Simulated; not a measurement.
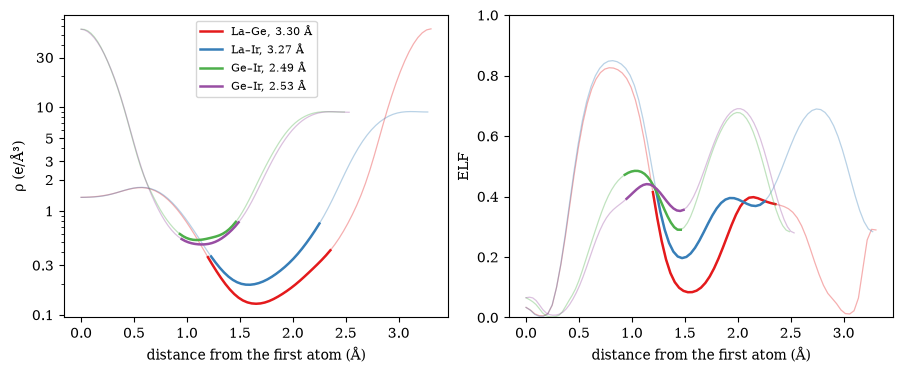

LaGe2Ir2. Valence pseudo-density and ELF along straight lines between neighbouring atoms. Thin, pale parts lie inside the atomic spheres.

Space group P4/nmm; a structure from a database of computed crystals, not necessarily the ambient phase; computed without spin polarisation.

All numbers below come from DFT PBE, scalar-relativistic, plane waves, PAW.

Core electrons are frozen (PAW), and the valence fields are smoothed inside the atomic spheres.

Question: Compare the contacts.

Answer: La–Ge (3.30 Å): ρ at the midpoint is about 0.13 e/Å³; the ELF is about 0.10 at the midpoint: no shared electron pair shows on this line.
La–Ir (3.27 Å): ρ is about 0.2 e/Å³ halfway; the ELF is about 0.25 at the midpoint: no shared electron pair shows on this line.
Ge–Ir (2.49 Å): ρ at the midpoint is about 0.56 e/Å³; the ELF is about 0.40 at the midpoint.
Ge–Ir (2.53 Å): ρ at the midpoint is about 0.5 e/Å³; the ELF is about 0.40 at the midpoint.

Run time: the PBE cell relaxation behind this (10 atoms in its input) took 52 s of wall time on 8 threads of Arm Neoverse V1, with a peak memory of 1.4 GiB. The host was shared with other jobs. The program was a development build.
